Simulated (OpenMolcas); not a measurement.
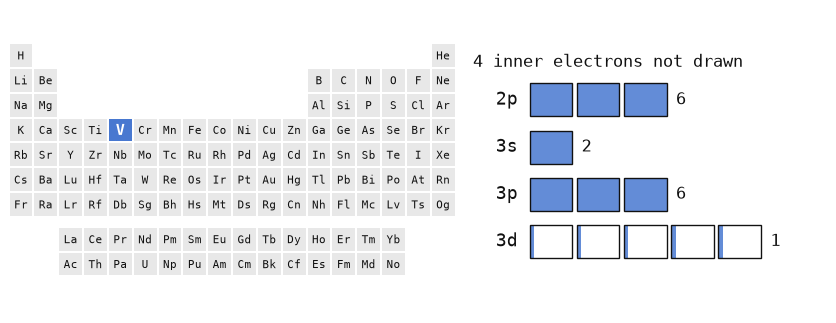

Fig. 1: Left, the place of vanadium in the periodic table; right, the outer shells of the leading configuration of the lowest level: a box for each of the 2l + 1 orbitals, shaded by the share of the shell that is filled, with the electron count at the right.

## Multiconfigurational calculation for V⁴⁺

V⁴⁺, among 3 point charges of −1.3 e at 1.86 Å, trigonal planar (D3h), whose field is part of the energies. Computed at this level: state-averaged SS-CASPT2, IPEA shift 0.25, imaginary shift 0.1 hartree, closed shells 3s 3p correlated, active space 1 electron in the shell 3d, basis ANO-RCC-VDZP, DKH2 scalar Hamiltonian, spin-orbit coupling by RASSI with atomic mean-field integrals (OpenMolcas).

## Input
```
&GATEWAY
Coord
1

V 0.0 0.0 0.0
Basis=ANO-RCC-VDZP
Group=NoSym
NoMove
AngMom=0.0 0.0 0.0
AMFI
XField
3 Angstrom 0
1.860000 0.000000 0.000000 -1.300000
-0.930000 1.610807 0.000000 -1.300000
-0.930000 -1.610807 0.000000 -1.300000
&SEWARD
&RASSCF
FileOrb=start.orb
Symmetry=1
Spin=2
nActEl=1 0 0
Inactive=9
Ras2=5
CIRoot=5 5 1
SDav=5
CIMx=300
Iter=120 100
PrWF=0.3
OrbListing=Nothing
MaxOrb=0
>>> COPY $Project.JobIph JOB001
&RASSI
NrOfJobIphs=1 5
1 2 3 4 5
IphNames
JOB001
EJob
SpinOrbit
DIPRint=1.0
SOCoupling=1000.0
Subsets=2
Property=9
'ANGMOM' 1 'ANGMOM' 2 'ANGMOM' 3 'MLTPL  1' 1 'MLTPL  1' 2 'MLTPL  1' 3
'AMFI' 1 'AMFI' 2 'AMFI' 3
SOProperty=3
'ANGMOM' 1 'ANGMOM' 2 'ANGMOM' 3
>>> COPY JOB001 $Project.JobIph
&CASPT2
Multistate=5 1 2 3 4 5
NoMult
Frozen=5
IPEA=0.25
Imaginary=0.1
MaxIter=60
WThr=0.0 0.3 0.05
PrWF=0.5
NoMix
```

The file start.orb holds starting orbitals from an earlier step. A driver script formed the levels outside the program, from RASSI's spin-orbit matrix and the CASPT2 energies (for multi-state variants, the effective Hamiltonian), averaged over the components of each term or state. The log and the time are those of the CASPT2 step.

Run as:
```bash
OMP_NUM_THREADS=1 MOLCAS_MEM=1689 MOLCAS_PROJECT=a pymolcas a.inp > a.log  # once for each step of the input, in one work folder
```

## The program's output (extracts)
```
--- CASPT2 ---
Orbital specifications:
      -----------------------

      Symmetry species                           1
                                                 a
      Frozen orbitals                            5
      Inactive orbitals                          4
      Active orbitals                            5
      Secondary orbitals                        20
      Deleted orbitals                           0
      Number of basis functions                 34
Type of calculation                        SS-CASPT2
      Fock operator                              state-specific
      IPEA shift                                 0.25
      Real shift                                 0.00
      Imaginary shift                            0.10
      The input orbitals will be transformed to quasi-canonical
Reference energy:        -949.1407072707
      E2 (Non-variational):      -0.1932049914
      Shift correction:          -0.0000666698
      E2 (Variational):          -0.1932716612
      Total energy:            -949.3339789319
      Residual norm:              0.0000002928
      Reference weight:           0.96633
      Contributions to the CASPT2 correlation energy
      Active & Virtual Only:         -0.0000000001
      One Inactive Excited:          -0.0366628488
      Two Inactive Excited:          -0.1565421426
Reference energy:        -949.1366915125
      E2 (Non-variational):      -0.1930515921
      Shift correction:          -0.0000664237
      E2 (Variational):          -0.1931180158
      Total energy:            -949.3298095282
      Residual norm:              0.0000002926
      Reference weight:           0.96639
      Contributions to the CASPT2 correlation energy
      Active & Virtual Only:         -0.0000000001
      One Inactive Excited:          -0.0365254461
      Two Inactive Excited:          -0.1565261459
::    CASPT2 Root  1     Total energy:   -949.33397893
::    CASPT2 Root  2     Total energy:   -949.32980953
::    CASPT2 Root  3     Total energy:   -949.32980948
::    CASPT2 Root  4     Total energy:   -949.30225046
::    CASPT2 Root  5     Total energy:   -949.30177397
```

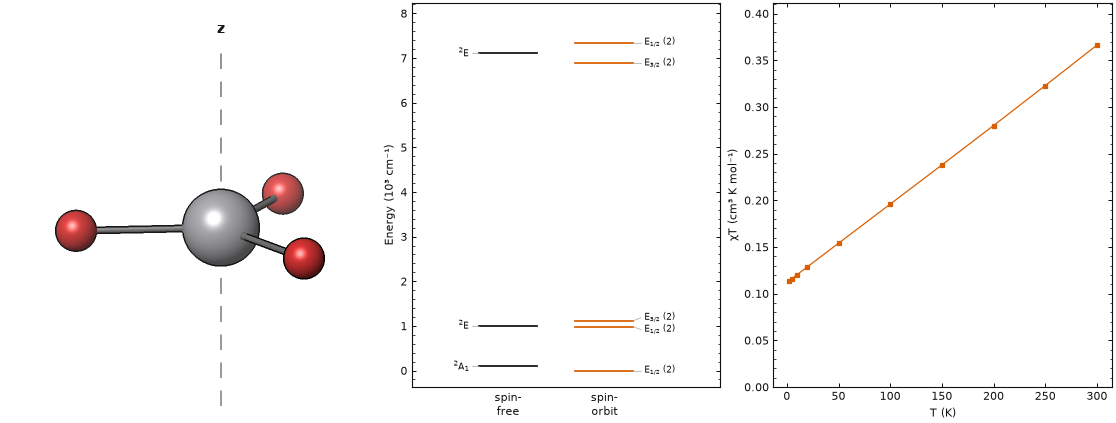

Fig. 2: V⁴⁺ (3d) among 3 point charges of −1.3 e at 1.86 Å, arranged as: trigonal planar (D3h), with its levels and susceptibility. Labels give the representation in O, Td, D4 or D3 as the site allows (double group for half-integer spin) where it could be assigned and, in brackets, the degeneracy; spin-free states, where drawn, share the zero of the spin-orbit levels. Powder susceptibility by Van Vleck's formula. The ground level is E₁/₂, a Kramers doublet, 100 % from states of spin multiplicity 2. Its principal g values are 0.38, 0.38 and 1.81, easy-axis. The next level lies at 983 cm⁻¹ (E₁/₂). The lowest spin-free state is ²A₁, from the free-ion D term; of the same spin there follow at 915 cm⁻¹ (²E) and 7,020 cm⁻¹ (²E) above it. χT is 0.114 cm³ K mol⁻¹ at 2 K and 0.366 at 300 K, an effective moment of 1.71 μB.

## Results in brief

- outcome: converged
- energy of the lowest spin-free term: −949.33398 hartree
- energy of the lowest spin-orbit level: −949.33440 hartree
- CASPT2 correlation energy: −0.1933 hartree
- largest spread among components of a term: 104.6 cm⁻¹
- lowest reference weight: 0.966
- hardware: 1 thread of AMD EPYC (Zen 5), 176 GiB of memory available, shared host

## Notes

The components of ²E, which symmetry makes degenerate, are split by 105 cm⁻¹ in CASPT2. This is an artefact; the levels of such states rest on averages and are uncertain by about as much. To bear in mind: point charges lack covalency, field too small at true ligand charges.

The OpenMolcas run behind this took 0.46 s of wall time on one thread of AMD EPYC 9R45 (Zen 5). The machine was shared with other jobs.
